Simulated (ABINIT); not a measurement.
# Run report: CdSnAs2, single-point calculation (part 1 of 2)

CdSnAs2 (4 atoms in the cell), computed with Kohn-Sham DFT of a periodic cell, LDA, HGH LDA, no spin polarisation (ABINIT 10.8.3).

The structure derives from a Materials Project entry.

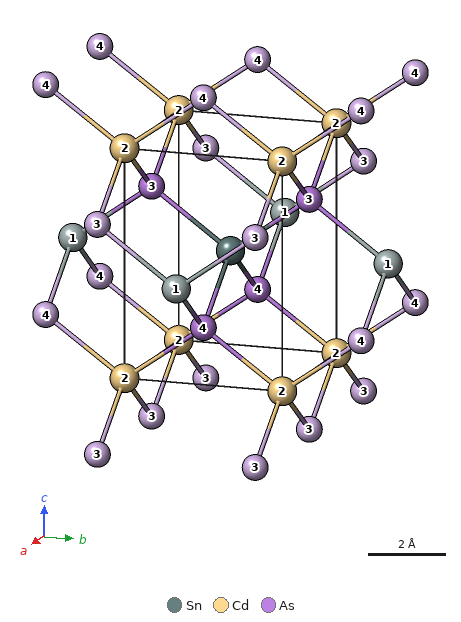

The structure as given in the input (ball-and-stick view of the cell of the calculation, seen slightly off an axis; neighbours outside the cell are drawn fainter; atoms are numbered from 1 in the order of the input). An atom can appear more than once, as a periodic image.

**The input**
```
# Pseudopotentials
pp_dirpath "./"
pseudos "Sn.hgh, Cd.hgh, As.hgh"

# Structure
acell 3*1.0 Angstrom
rprim
     4.3585440000     0.0000000000     0.0000000000
     0.0000000000     4.3585440000     0.0000000000
     0.0000000000     0.0000000000     6.1924610000
ntypat 3
znucl 50 48 33
natom 4
typat 1 2 3 3
xred
     0.5000000000     0.5000000000     0.5000000000
     0.0000000000     0.0000000000     0.0000000000
     0.5000000000     0.0000000000     0.7517840000
     0.0000000000     0.5000000000     0.2482160000

# Plane-wave basis
ecut 14.0

# k points
kptopt 1
ngkpt 4 4 4
nshiftk 1
shiftk 0.0 0.0 0.0

# Exchange and correlation
ixc 7

# Bands and occupations
nband 12
occopt 3
tsmear 0.05 eV

# SCF cycle
nstep 100
tolvrs 1.0e-10

# Output
iomode 3
prtwf 0
prteig 0
prtebands 0
enunit 2
prtvol 2
prtden 1
prtvha 1
prtvclmb 1
prtpot 1
prtelf 1
```

Launch command:
```bash
abinit run.abi > log 2>&1
```

**The program's output**
```
.Version 10.8.3 of ABINIT
 Symmetries : space group P-4 m 2 (#115); Bravais tP (primitive tetrag.)
================================================================================
 Values of the parameters that define the memory need of the present run
     intxc =       0    ionmov =       0      iscf =       7    lmnmax =       6
     lnmax =       6     mgfft =      40  mpssoang =       3    mqgrid =    3001
     natom =       4  nloc_mem =       1    nspden =       1   nspinor =       1
    nsppol =       1      nsym =       8    n1xccc =       0    ntypat =       3
    occopt =       3   xclevel =       1
       mpw =        2002          nfft =       36000          nkpt =          18
================================================================================
================================================================================

--------------------------------------------------------------------------------
------------- Echo of variables that govern the present computation ------------
--------------------------------------------------------------------------------
 -outvars: echo values of preprocessed input variables --------
            acell      1.8897261259E+00  1.8897261259E+00  1.8897261259E+00 Bohr
              amu      1.18710000E+02  1.12411000E+02  7.49215900E+01
             ecut      1.40000000E+01 Hartree
           enunit           2
              ixc           7
         kptrlatt        4    0    0      0    4    0      0    0    4
          kptrlen      3.29458179E+01
            natom           4
            nband          12
            ngfft          30      30      40
             nkpt          18
            nstep         100
             nsym           8
           ntypat           3
           occopt           3
        prtebands           0
           prteig           0
           prtelf           1
           prtpot           1
         prtvclmb           1
           prtvha           1
           prtvol           2
            prtwf           0
            rprim      4.3585440000E+00  0.0000000000E+00  0.0000000000E+00
                       0.0000000000E+00  4.3585440000E+00  0.0000000000E+00
                       0.0000000000E+00  0.0000000000E+00  6.1924610000E+00
          spgroup         115
           tolvrs      1.00000000E-10
           tsmear      1.83746611E-03 Hartree
            typat      1  2  3  3
           xangst      2.1792720000E+00  2.1792720000E+00  3.0962305000E+00
                       0.0000000000E+00  0.0000000000E+00  0.0000000000E+00
                       2.1792720000E+00  0.0000000000E+00  4.6553931004E+00
                       0.0000000000E+00  2.1792720000E+00  1.5370678996E+00
            xcart      4.1182272339E+00  4.1182272339E+00  5.8510276677E+00
                       0.0000000000E+00  0.0000000000E+00  0.0000000000E+00
                       4.1182272339E+00  0.0000000000E+00  8.7974179682E+00
                       0.0000000000E+00  4.1182272339E+00  2.9046373671E+00
             xred      5.0000000000E-01  5.0000000000E-01  5.0000000000E-01
                       0.0000000000E+00  0.0000000000E+00  0.0000000000E+00
                       5.0000000000E-01  0.0000000000E+00  7.5178400000E-01
                       0.0000000000E+00  5.0000000000E-01  2.4821600000E-01
            znucl       50.00000   48.00000   33.00000

================================================================================

 chkinp: Checking input parameters for consistency.

================================================================================
== DATASET  1 ==================================================================

--- !DatasetInfo
iteration_state: {dtset: 1, }
dimensions: {natom: 4, nkpt: 18, mband: 12, nsppol: 1, nspinor: 1, nspden: 1, mpw: 2002, }
cutoff_energies: {ecut:  14.0, pawecutdg:  -1.0, }
electrons: {nelect:   1.60000000E+01, charge:   0.00000000E+00, occopt:   3.00000000E+00, tsmear:   1.83746611E-03, }
meta: {optdriver: 0, ionmov: 0, optcell: 0, iscf: 7, paral_kgb: 0, }
...

 Exchange-correlation functional for the present dataset will be:
  LDA: Perdew-Wang 92 LSD fit to Ceperley-Alder data - ixc=7
  J.P.Perdew and Y.Wang, PRB 45, 13244 (1992)

 Real(R)+Recip(G) space primitive vectors, cartesian coordinates (Bohr,Bohr^-1):
 R(1)=  8.2364545  0.0000000  0.0000000  G(1)=  0.1214115  0.0000000  0.0000000
 R(2)=  0.0000000  8.2364545  0.0000000  G(2)=  0.0000000  0.1214115  0.0000000
 R(3)=  0.0000000  0.0000000 11.7020553  G(3)=  0.0000000  0.0000000  0.0854551
 Unit cell volume ucvol=  7.9385786E+02 bohr^3
 Angles (23,13,12)=  9.00000000E+01  9.00000000E+01  9.00000000E+01 degrees

 getcut: wavevector=  0.0000  0.0000  0.0000  ngfft=  30  30  40
         ecut(hartree)=     14.000   => boxcut(ratio)=   2.02940

--- Pseudopotential description ------------------------------------------------
- pspini: atom type   1  psp file is ./Sn.hgh
    3    1    2    0      2001   0.00000      pspcod,pspxc,lmax,lloc,mmax,r2well

 pspatm : COMMENT -
  the projectors are not normalized,
  so that the KB energies are not consistent with
  definition in PRB44, 8503 (1991).
  However, this does not influence the results obtained hereafter.

- pspini: atom type   2  psp file is ./Cd.hgh
    3    1    2    0      2001   0.00000      pspcod,pspxc,lmax,lloc,mmax,r2well

 pspatm : COMMENT -
  the projectors are not normalized,
  so that the KB energies are not consistent with
  definition in PRB44, 8503 (1991).
  However, this does not influence the results obtained hereafter.

- pspini: atom type   3  psp file is ./As.hgh
    3    1    2    0      2001   0.00000      pspcod,pspxc,lmax,lloc,mmax,r2well

 pspatm : COMMENT -
  the projectors are not normalized,
  so that the KB energies are not consistent with
  definition in PRB44, 8503 (1991).
  However, this does not influence the results obtained hereafter.

   6.44319770E+02                                ecore*ucvol(ha*bohr**3)
--------------------------------------------------------------------------------

================================================================================

--- !BeginCycle
iteration_state: {dtset: 1, }
solver: {iscf: 7, nstep: 100, nline: 4, wfoptalg: 0, }
tolerances: {tolvrs: 1.00E-10, }
...

     iter   Etot(hartree)      deltaE(h)  residm     vres2
 ETOT  1  -17.225559602728    -1.723E+01 1.941E-02 6.613E+02
 ETOT  2  -17.370448255808    -1.449E-01 2.756E-03 1.863E+01
 ETOT  3  -17.374282583294    -3.834E-03 8.332E-04 1.057E+00
 ETOT  4  -17.374487490953    -2.049E-04 4.258E-04 2.024E-02
 ETOT  5  -17.374491615800    -4.125E-06 1.329E-04 8.021E-04
 ETOT  6  -17.374491767033    -1.512E-07 2.903E-04 4.822E-05
 ETOT  7  -17.374491778375    -1.134E-08 4.688E-05 4.208E-06
 ETOT  8  -17.374491778989    -6.137E-10 1.172E-04 3.824E-07
 ETOT  9  -17.374491779050    -6.131E-11 1.377E-05 3.896E-09
 ETOT 10  -17.374491779051    -1.368E-12 3.677E-05 8.430E-11

 At SCF step   10       vres2   =  8.43E-11 < tolvrs=  1.00E-10 =>converged.

 Compute ELF
--------------------------------------------------------------------------------

 Compute kinetic energy density

 Compute gradient of the electron density
 Electron Localization Function (ELF) [min:0;max:1]
)     Maximum=    9.2890E-01  at reduced coord.    0.7000    0.0000    0.8250
)     Minimum=    5.4696E-08  at reduced coord.    0.0333    0.0000    0.0000
   Integrated=    3.0908E+02

--------------------------------------------------------------------------------
 End of ELF section

 Cartesian components of stress tensor (hartree/bohr^3)
  sigma(1 1)=  2.68539115E-04  sigma(3 2)=  0.00000000E+00
  sigma(2 2)=  2.68539115E-04  sigma(3 1)=  0.00000000E+00
  sigma(3 3)=  2.76850435E-04  sigma(2 1)=  0.00000000E+00

--- !ResultsGS
iteration_state: {dtset: 1, }
comment   : Summary of ground state results
lattice_vectors:
- [  8.2364545,   0.0000000,   0.0000000, ]
- [  0.0000000,   8.2364545,   0.0000000, ]
- [  0.0000000,   0.0000000,  11.7020553, ]
lattice_lengths: [   8.23645,    8.23645,   11.70206, ]
lattice_angles: [ 90.000,  90.000,  90.000, ] # degrees, (23, 13, 12)
lattice_volume:   7.9385786E+02
convergence: {deltae: -1.368E-12, res2:  8.430E-11, residm:  3.677E-05, diffor: null, }
etotal    :  -1.73744918E+01
entropy   :   0.00000000E+00
fermie    :   5.71979378E-02
cartesian_stress_tensor: # hartree/bohr^3
- [  2.68539115E-04,   0.00000000E+00,   0.00000000E+00, ]
- [  0.00000000E+00,   2.68539115E-04,   0.00000000E+00, ]
- [  0.00000000E+00,   0.00000000E+00,   2.76850435E-04, ]
pressure_GPa:  -7.9822E+00
xred      :
- [  5.0000E-01,   5.0000E-01,   5.0000E-01, Sn]
- [  0.0000E+00,   0.0000E+00,   0.0000E+00, Cd]
- [  5.0000E-01,   0.0000E+00,   7.5178E-01, As]
- [  0.0000E+00,   5.0000E-01,   2.4822E-01, As]
cartesian_forces: # hartree/bohr
- [ -0.00000000E+00,  -0.00000000E+00,   8.67361738E-19, ]
- [ -0.00000000E+00,  -0.00000000E+00,   8.67361738E-19, ]
- [ -0.00000000E+00,  -0.00000000E+00,   1.54695474E-02, ]
- [ -0.00000000E+00,  -0.00000000E+00,  -1.54695474E-02, ]
force_length_stats: {min:   8.67361738E-19, max:   1.54695474E-02, mean:   7.73477371E-03, }
...

 Integrated electronic density in atomic spheres:
 ------------------------------------------------
 Atom  Sphere_radius  Integrated_density
    1        2.00000          0.98337513
    2        2.00000          0.38220859
    3        2.00000          2.36912876
    4        2.00000          2.36912876
================================================================================

 ----iterations are completed or convergence reached----

 Mean square residual over all n,k,spin=   32.926E-08; max=  36.769E-06
   0.0000  0.0000  0.0000    1  1.27763E-11 kpt; spin; max resid(k); each band:
  1.42E-14 7.46E-15 9.62E-15 2.41E-15 3.12E-15 1.03E-14 6.12E-15 1.56E-15
  1.55E-15 3.43E-15 4.31E-14 1.28E-11
   0.2500  0.0000  0.0000    1  5.74275E-06 kpt; spin; max resid(k); each band:
  1.30E-14 6.32E-15 1.48E-14 1.68E-15 4.42E-15 4.29E-15 7.92E-15 1.61E-15
  1.14E-14 1.05E-13 2.39E-08 5.74E-06
   0.5000  0.0000  0.0000    1  2.41248E-06 kpt; spin; max resid(k); each band:
  1.43E-14 3.17E-15 1.56E-14 5.26E-16 3.45E-15 6.98E-15 3.80E-15 1.53E-16
  1.24E-14 3.88E-12 6.48E-08 2.41E-06
   0.2500  0.2500  0.0000    1  9.42931E-07 kpt; spin; max resid(k); each band:
  1.17E-14 5.86E-15 1.36E-14 4.98E-15 7.33E-15 4.64E-15 7.58E-15 4.03E-15
  7.70E-15 1.66E-14 1.13E-07 9.43E-07
   0.5000  0.2500  0.0000    1  2.96269E-13 kpt; spin; max resid(k); each band:
  1.01E-14 4.23E-15 1.08E-14 2.07E-15 1.38E-15 5.04E-15 4.53E-15 2.83E-15
  1.99E-14 3.44E-15 9.99E-15 2.96E-13
   0.5000  0.5000  0.0000    1  4.23836E-15 kpt; spin; max resid(k); each band:
  4.23E-15 4.24E-15 1.01E-15 1.86E-16 1.97E-16 3.82E-15 3.47E-15 4.46E-17
  2.19E-15 1.66E-15 1.63E-15 8.93E-17
   0.0000  0.0000  0.2500    1  8.03792E-11 kpt; spin; max resid(k); each band:
  1.43E-14 9.23E-15 1.37E-14 1.30E-15 1.28E-15 8.73E-15 1.76E-15 1.72E-15
  1.85E-14 7.42E-15 4.00E-14 8.04E-11
   0.2500  0.0000  0.2500    1  4.04881E-08 kpt; spin; max resid(k); each band:
  1.29E-14 7.39E-15 1.49E-14 5.52E-15 5.05E-15 4.15E-15 5.15E-15 2.82E-15
  1.07E-14 1.46E-14 3.33E-10 4.05E-08
   0.5000  0.0000  0.2500    1  3.18300E-10 kpt; spin; max resid(k); each band:
  1.40E-14 3.61E-15 1.02E-14 2.46E-15 8.39E-15 4.09E-15 3.18E-15 2.03E-16
  1.17E-14 1.60E-14 3.18E-10 1.60E-10
   0.2500  0.2500  0.2500    1  1.63630E-10 kpt; spin; max resid(k); each band:
  1.20E-14 7.02E-15 1.39E-14 6.33E-15 8.10E-15 4.65E-15 6.80E-15 5.94E-15
  7.62E-15 3.05E-14 3.63E-14 1.64E-10
   0.5000  0.2500  0.2500    1  1.56804E-05 kpt; spin; max resid(k); each band:
  1.02E-14 4.09E-15 1.03E-14 4.43E-15 2.44E-15 4.67E-15 3.74E-15 2.39E-15
  8.12E-15 7.61E-15 8.87E-14 1.57E-05
   0.5000  0.5000  0.2500    1  5.67422E-15 kpt; spin; max resid(k); each band:
  3.97E-15 3.97E-15 1.79E-15 1.92E-16 1.41E-15 4.79E-15 4.81E-15 5.98E-16
  5.67E-15 3.33E-15 3.15E-15 7.10E-16
   0.0000  0.0000  0.5000    1  8.76253E-14 kpt; spin; max resid(k); each band:
  1.41E-14 8.04E-15 2.08E-14 1.49E-15 2.27E-16 4.49E-16 5.90E-16 8.18E-16
  1.02E-14 9.62E-15 5.13E-14 8.76E-14
   0.2500  0.0000  0.5000    1  9.32979E-06 kpt; spin; max resid(k); each band:
  1.34E-14 8.10E-15 1.54E-14 3.38E-15 4.80E-16 7.93E-15 8.33E-15 8.94E-16
  1.80E-14 2.64E-14 8.64E-12 9.33E-06
   0.5000  0.0000  0.5000    1  1.23805E-12 kpt; spin; max resid(k); each band:
  1.38E-14 3.67E-15 7.90E-15 2.56E-15 2.78E-15 9.47E-15 3.70E-15 1.56E-16
  6.82E-15 2.18E-15 6.39E-14 1.24E-12
   0.2500  0.2500  0.5000    1  4.10318E-11 kpt; spin; max resid(k); each band:
  1.21E-14 7.31E-15 1.39E-14 5.45E-15 8.85E-15 8.42E-15 3.49E-15 4.04E-15
  6.65E-15 1.43E-14 1.15E-11 4.10E-11
   0.5000  0.2500  0.5000    1  1.52727E-11 kpt; spin; max resid(k); each band:
  1.06E-14 4.33E-15 8.06E-15 4.81E-15 2.60E-15 3.26E-15 5.99E-15 3.96E-15
  9.07E-15 2.91E-15 5.38E-14 1.53E-11
   0.5000  0.5000  0.5000    1  3.67691E-05 kpt; spin; max resid(k); each band:
  3.80E-15 4.42E-15 3.96E-15 2.01E-16 4.50E-16 8.27E-15 7.74E-15 1.33E-16
  6.54E-15 1.45E-14 2.03E-13 3.68E-05
 reduced coordinates (array xred) for    4 atoms
```

The LDA single point behind this (4 atoms in its input) took 9.2 s of wall time on one thread of Arm Neoverse V2. The host was shared, so the time is rough.
